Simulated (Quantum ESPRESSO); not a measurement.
# CaSe (Fm-3m): a volume series of phonon spectra

Wanted: mode Grüneisen parameters of CaSe and a free-energy fit over volumes.

Measurements to reproduce:
- heat capacity C_P per formula unit 48.1 J/mol/K near room temperature (given in “High-Throughput Prediction of Finite-Temperature Properties using the Quasi-Harmonic Approximation”, 2016, arXiv:1603.06924)

Calculated with Quantum ESPRESSO 7.5; DFT LDA, scalar-relativistic, plane waves, GBRV ultrasoft pseudopotentials.

The database entry behind the starting cell differs from later determinations by our own check (0.1 to 0.3 % short, probably kX units), so it need not match the best structure at ambient conditions.

**1. Starting point**

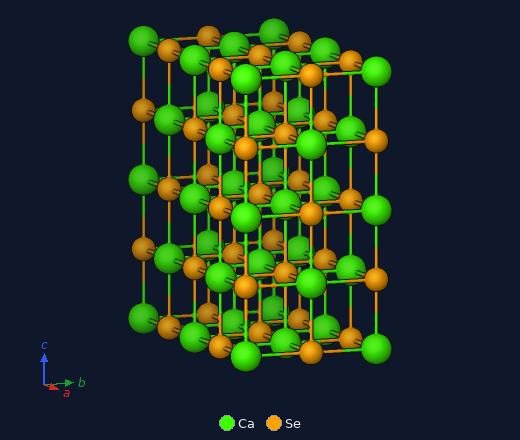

The starting structure, seen slightly off an axis (calcium green, selenium orange). 2×1×2 cells are drawn. This picture shows the conventional cell, with its axes. Some periodic images of atoms are drawn too.

**2. A first coarse run**

A cheap single point shows whether the cell is a metal or an insulator and how far it is from rest; that sets the k-mesh and the occupations of what follows.

Contents of probe.in:

```
 &control
    calculation='scf',
    prefix='x',
    outdir='./tmp',
    pseudo_dir='./pseudo',
    tprnfor=.true.,
    tstress=.true.,
    verbosity='high',
 /
 &system
    ibrav=0,
    nat=2,
    ntyp=2,
    ecutwfc=40.0,
    ecutrho=240.0,
    occupations='smearing',
    smearing='gaussian',
    degauss=0.01,
 /
 &electrons
    conv_thr=1.0d-07,
    mixing_beta=0.7,
    electron_maxstep=100,
 /
ATOMIC_SPECIES
 Ca     40.0780  Ca.upf
 Se     78.9710  Se.upf
CELL_PARAMETERS angstrom
     0.000000000    2.956000000    2.956000000
     2.956000000    0.000000000    2.956000000
     2.956000000    2.956000000    0.000000000
ATOMIC_POSITIONS crystal
 Ca     0.000000000   0.000000000   0.000000000
 Se     0.500000000   0.500000000   0.500000000
K_POINTS automatic
 6 6 6 0 0 0
```

Launch:

```sh
$ OMP_NUM_THREADS=1 mpirun -n 8 pw.x -nk 8 -in probe.in > probe.out
```

The program printed:

```text
Program PWSCF v.7.5

     This program is part of the open-source Quantum ESPRESSO suite
     for quantum simulation of materials; please cite
         "P. Giannozzi et al., J. Phys.:Condens. Matter 21 395502 (2009);
         "P. Giannozzi et al., J. Phys.:Condens. Matter 29 465901 (2017);
         "P. Giannozzi et al., J. Chem. Phys. 152 154105 (2020);
     in publications or presentations arising from this work. More details at

     Message from routine setup:
     using ibrav=0 with symmetry is DISCOURAGED, use correct ibrav instead

     G-vector sticks info
     --------------------
     sticks:   dense  smooth     PW     G-vecs:    dense   smooth      PW
     Sum        1039     685    211                22075    11935    2085

     Using Slab Decomposition

     bravais-lattice index     =            0
     lattice parameter (alat)  =       7.8998  a.u.
     unit-cell volume          =     348.6100 (a.u.)^3
     number of atoms/cell      =            2
     number of atomic types    =            2
     number of electrons       =        16.00
     number of Kohn-Sham states=           12
     kinetic-energy cutoff     =      40.0000  Ry
     charge density cutoff     =     240.0000  Ry
     scf convergence threshold =      1.0E-07
     mixing beta               =       0.7000
     number of iterations used =            8  plain     mixing
     Exchange-correlation= SLA  PZ   NOGX NOGC
                           (   1   1   0   0   0   0   0)

     celldm(1)=   7.899840  celldm(2)=   0.000000  celldm(3)=   0.000000
     celldm(4)=   0.000000  celldm(5)=   0.000000  celldm(6)=   0.000000

     crystal axes: (cart. coord. in units of alat)
               a(1) = (   0.000000   0.707107   0.707107 )
               a(2) = (   0.707107   0.000000   0.707107 )
               a(3) = (   0.707107   0.707107   0.000000 )

     reciprocal axes: (cart. coord. in units 2 pi/alat)
               b(1) = ( -0.707107  0.707107  0.707107 )
               b(2) = (  0.707107 -0.707107  0.707107 )
               b(3) = (  0.707107  0.707107 -0.707107 )

     PseudoPot. # 1 for Ca read from file:
     ./pseudo/Ca.upf
     Pseudo is Ultrasoft + core correction, Zval = 10.0
     Using radial grid of  845 points,  6 beta functions with:
                l(1) =   0
                l(2) =   0
                l(3) =   1
                l(4) =   1
                l(5) =   2
                l(6) =   2
     Q(r) pseudized with  8 coefficients,  rinner =    1.500   1.500   1.500
                                                       1.500   1.500

     PseudoPot. # 2 for Se read from file:
     ./pseudo/Se.upf
     Pseudo is Ultrasoft + core correction, Zval =  6.0
     Using radial grid of  877 points,  6 beta functions with:
                l(1) =   0
                l(2) =   0
                l(3) =   1
                l(4) =   1
                l(5) =   2
                l(6) =   2
     Q(r) pseudized with  8 coefficients,  rinner =    1.300   1.300   1.300
                                                       1.300   1.300

     atomic species   valence    mass     pseudopotential
     Ca               10.00    40.07800     Ca( 1.00)
     Se                6.00    78.97100     Se( 1.00)

     48 Sym. Ops., with inversion, found

                                    s                        frac. trans.

      isym =  1     identity

 cryst.   s( 1) = (     1          0          0      )
                  (     0          1          0      )
                  (     0          0          1      )

 cart.    s( 1) = (  1.0000000 -0.0000000  0.0000000 )
                  ( -0.0000000  1.0000000  0.0000000 )
                  ( -0.0000000  0.0000000  1.0000000 )

      isym =  2     180 deg rotation - cart. axis [0,0,1]

 cryst.   s( 2) = (     0          1         -1      )
                  (     1          0         -1      )
                  (     0          0         -1      )

 cart.    s( 2) = ( -1.0000000  0.0000000  0.0000000 )
                  (  0.0000000 -1.0000000  0.0000000 )
                  (  0.0000000 -0.0000000  1.0000000 )

      isym =  3     180 deg rotation - cart. axis [0,1,0]

 cryst.   s( 3) = (     0         -1          1      )
                  (     0         -1          0      )
                  (     1         -1          0      )

 cart.    s( 3) = ( -1.0000000 -0.0000000 -0.0000000 )
                  (  0.0000000  1.0000000 -0.0000000 )
                  (  0.0000000  0.0000000 -1.0000000 )

      isym =  4     180 deg rotation - cart. axis [1,0,0]

 cryst.   s( 4) = (    -1          0          0      )
                  (    -1          0          1      )
                  (    -1          1          0      )

 cart.    s( 4) = (  1.0000000  0.0000000 -0.0000000 )
                  ( -0.0000000 -1.0000000 -0.0000000 )
                  ( -0.0000000 -0.0000000 -1.0000000 )

      isym =  5     180 deg rotation - cart. axis [1,1,0]

 cryst.   s( 5) = (    -1          0          1      )
[...]
cart.    s( 5) = ( -0.0000000  1.0000000 -0.0000000 )
[...]
isym =  6     180 deg rotation - cart. axis [1,-1,0]

 cryst.   s( 6) = (     0         -1          0      )
[...]
cart.    s( 6) = (  0.0000000 -1.0000000 -0.0000000 )
[...]
isym =  7      90 deg rotation - cart. axis [0,0,-1]

 cryst.   s( 7) = (     0          1          0      )
[...]
cart.    s( 7) = (  0.0000000  1.0000000  0.0000000 )
[...]
isym =  8      90 deg rotation - cart. axis [0,0,1]

 cryst.   s( 8) = (     1          0         -1      )
[...]
cart.    s( 8) = ( -0.0000000 -1.0000000  0.0000000 )
[...]
isym =  9     180 deg rotation - cart. axis [1,0,1]

 cryst.   s( 9) = (    -1          1          0      )
[...]
cart.    s( 9) = (  0.0000000  0.0000000  1.0000000 )
[...]
isym = 10     180 deg rotation - cart. axis [-1,0,1]

 cryst.   s(10) = (     0          0         -1      )
[...]
cart.    s(10) = ( -0.0000000  0.0000000 -1.0000000 )
[...]
isym = 11      90 deg rotation - cart. axis [0,1,0]

 cryst.   s(11) = (     0          0          1      )
[...]
cart.    s(11) = ( -0.0000000 -0.0000000  1.0000000 )
[...]
isym = 12      90 deg rotation - cart. axis [0,-1,0]

 cryst.   s(12) = (     1         -1          0      )
[...]
10.1358  11.0974  11.1253  11.1253

     occupation numbers
     1.0000   1.0000   1.0000   1.0000   1.0000   1.0000   1.0000   1.0000
     0.0000   0.0000   0.0000   0.0000

          k = 0.2357 0.0000-0.0000 (  1475 PWs)   bands (ev):

   -33.5875 -14.8513 -14.8320 -14.8320  -5.9045   4.2932   5.3968   5.3968
     8.7728   9.6488  10.1072  10.2283

     occupation numbers
     1.0000   1.0000   1.0000   1.0000   1.0000   1.0000   1.0000   1.0000
     0.0000   0.0000   0.0000   0.0000

          k = 0.3536 0.1179-0.1179 (  1484 PWs)   bands (ev):

   -33.5844 -14.8940 -14.8385 -14.8373  -5.6576   3.3816   4.7646   4.9740
     8.8687  10.4461  10.6249  11.1682

     occupation numbers
     1.0000   1.0000   1.0000   1.0000   1.0000   1.0000   1.0000   1.0000
     0.0000   0.0000   0.0000   0.0000

          k =-0.2357-0.4714 0.4714 (  1493 PWs)   bands (ev):

   -33.5820 -14.9288 -14.8467 -14.8383  -5.4319   2.7585   4.2730   4.6090
     9.6638  11.1062  11.2377  11.4427

     occupation numbers
     1.0000   1.0000   1.0000   1.0000   1.0000   1.0000   1.0000   1.0000
     0.0000   0.0000   0.0000   0.0000

          k =-0.1179-0.3536 0.3536 (  1487 PWs)   bands (ev):

   -33.5826 -14.9208 -14.8516 -14.8317  -5.4724   2.8737   4.3510   4.5911
    10.0793  10.6198  11.0256  11.3228

     occupation numbers
     1.0000   1.0000   1.0000   1.0000   1.0000   1.0000   1.0000   1.0000
     0.0000   0.0000   0.0000   0.0000

          k = 0.0000-0.2357 0.2357 (  1492 PWs)   bands (ev):

[...]
occupation numbers
[...]
k = 0.4714 0.0000-0.0000 (  1479 PWs)   bands (ev):

[...]
occupation numbers
[...]
k =-0.1179-0.5893 0.5893 (  1492 PWs)   bands (ev):

[...]
occupation numbers
[...]
k =-0.0000-0.4714 0.4714 (  1484 PWs)   bands (ev):

[...]
occupation numbers
[...]
k =-0.7071 0.0000 0.0000 (  1524 PWs)   bands (ev):

   -33.5802 -14.9111 -14.8584 -14.8584  -5.5257   3.2200   4.8256   4.8256
     7.6365  10.6074  10.7059  11.6689

     occupation numbers
     1.0000   1.0000   1.0000   1.0000   1.0000   1.0000   1.0000   1.0000
     0.0000   0.0000   0.0000   0.0000

          k =-0.2357-0.4714 0.7071 (  1492 PWs)   bands (ev):

   -33.5820 -14.9053 -14.8616 -14.8421  -5.5034   3.1581   4.3556   4.5608
     9.1960  10.6842  11.1737  11.3350

     occupation numbers
     1.0000   1.0000   1.0000   1.0000   1.0000   1.0000   1.0000   1.0000
     0.0000   0.0000   0.0000   0.0000

          k =-0.1179-0.3536 0.5893 (  1498 PWs)   bands (ev):

   -33.5807 -14.9079 -14.8715 -14.8491  -5.4247   3.1976   3.9268   4.4082
    10.0643  10.1370  11.3674  11.5454

     occupation numbers
     1.0000   1.0000   1.0000   1.0000   1.0000   1.0000   1.0000   1.0000
     0.0000   0.0000   0.0000   0.0000

          k =-0.7071 0.2357 0.0000 (  1494 PWs)   bands (ev):

   -33.5801 -14.8979 -14.8716 -14.8638  -5.4568   3.4575   4.1647   4.2267
     8.9456  10.8061  10.9757  11.4549

     occupation numbers
     1.0000   1.0000   1.0000   1.0000   1.0000   1.0000   1.0000   1.0000
     0.0000   0.0000   0.0000   0.0000

     the Fermi energy is     7.0712 ev

!    total energy              =    -118.40402744 Ry
     estimated scf accuracy    <       0.00000006 Ry
     smearing contrib. (-TS)   =      -0.00000000 Ry
     internal energy E=F+TS    =    -118.40402744 Ry

     The total energy is F=E-TS. E is the sum of the following terms:
     one-electron contribution =     -29.13034879 Ry
     hartree contribution      =      19.37955176 Ry
     xc contribution           =     -41.13576889 Ry
     ewald contribution        =     -67.51746152 Ry

     convergence has been achieved in   6 iterations

     Forces acting on atoms (cartesian axes, Ry/au):

     atom    1 type  1   force =     0.00000000   -0.00000000    0.00000000
     atom    2 type  2   force =    -0.00000000    0.00000000    0.00000000
     The non-local contrib.  to forces
     atom    1 type  1   force =     0.00000000    0.00000000   -0.00000000
     atom    2 type  2   force =     0.00000000    0.00000000   -0.00000000
     The ionic contribution  to forces
     atom    1 type  1   force =    -0.00000000   -0.00000000   -0.00000000
     atom    2 type  2   force =    -0.00000000    0.00000000   -0.00000000
     The local contribution  to forces
     atom    1 type  1   force =     0.00000000    0.00000000   -0.00000000
     atom    2 type  2   force =     0.00000000   -0.00000000    0.00000000
     The core correction contribution to forces
     atom    1 type  1   force =     0.00000000   -0.00000000    0.00000000
     atom    2 type  2   force =     0.00000000   -0.00000000    0.00000000
     The Hubbard contrib.    to forces
     atom    1 type  1   force =     0.00000000    0.00000000    0.00000000
     atom    2 type  2   force =     0.00000000    0.00000000    0.00000000
     The SCF correction term to forces
     atom    1 type  1   force =    -0.00000000   -0.00000000   -0.00000000
     atom    2 type  2   force =    -0.00000000    0.00000000    0.00000000

     Total force =     0.000000     Total SCF correction =     0.000000

     Computing stress (Cartesian axis) and pressure

          total   stress  (Ry/bohr**3)                   (kbar)     P=      -31.20
  -0.00021206   0.00000000  -0.00000000          -31.20        0.00       -0.00
   0.00000000  -0.00021206  -0.00000000            0.00      -31.20       -0.00
  -0.00000000  -0.00000000  -0.00021206           -0.00       -0.00      -31.20

     kinetic stress (kbar)   7563.21      0.00      0.00
                                0.00   7563.21      0.00
                                0.00      0.00   7563.21

     local   stress (kbar)  -2608.71     -0.00      0.00
                               -0.00  -2608.71      0.00
                                0.00      0.00  -2608.71

     nonloc. stress (kbar)   4224.82     -0.00     -0.00
                               -0.00   4224.82     -0.00
                               -0.00     -0.00   4224.82

     hartree stress (kbar)   2725.90      0.00     -0.00
                                0.00   2725.90      0.00
                               -0.00      0.00   2725.90

     exc-cor stress (kbar)   8870.71      0.00      0.00
                                0.00   8870.71      0.00
                                0.00      0.00   8870.71

     corecor stress (kbar) -11310.21      0.00      0.00
                                0.00 -11310.21     -0.00
                                0.00     -0.00 -11310.21

     ewald   stress (kbar)  -9496.92      0.00      0.00
                                0.00  -9496.92      0.00
                                0.00      0.00  -9496.92

     hubbard stress (kbar)      0.00      0.00      0.00
                                0.00      0.00      0.00
                                0.00      0.00      0.00

     DFT-D   stress (kbar)      0.00      0.00      0.00
[...]
XDM     stress (kbar)      0.00      0.00      0.00
[...]
dft-nl  stress (kbar)      0.00      0.00      0.00
                                0.00      0.00      0.00
                                0.00      0.00      0.00

     TS-vdW  stress (kbar)      0.00      0.00      0.00
                                0.00      0.00      0.00
                                0.00      0.00      0.00

     MDB     stress (kbar)      0.00      0.00      0.00
                                0.00      0.00      0.00
                                0.00      0.00      0.00

     3D-RISM stress (kbar)      0.00      0.00      0.00
                                0.00      0.00      0.00
                                0.00      0.00      0.00

     Writing all to output data dir ./tmp/x.save/ :
     XML data file, charge density, pseudopotentials, collected wavefunctions

   JOB DONE.
```

Elapsed: 1.9 s, on 8 MPI ranks of Arm Neoverse V1, shared host; 14 s of CPU time.

This step gave:

```
volume per atom   : 25.83 Å³
pressure          : -3.120 GPa
gap on the k-mesh : 1.866 eV
```

The start is under -3.1 GPa at this level and looks like an insulator or semiconductor on this mesh.

[end of part 1 of 8]

[Logs are printed without paths, hosts, clocks, repeated set-up lines and the standing remarks that a program may print on its own settings, such as how far it seeks lower states.]

[Hosts, paths, dates, database ids (printed as entryN), source tags and the programs' standing remarks are cut or masked in the printed files.]

[A step with changed settings may run another functional than the one named; its input shows which.]

[Of the runs on displaced cells, only some may be shown.]
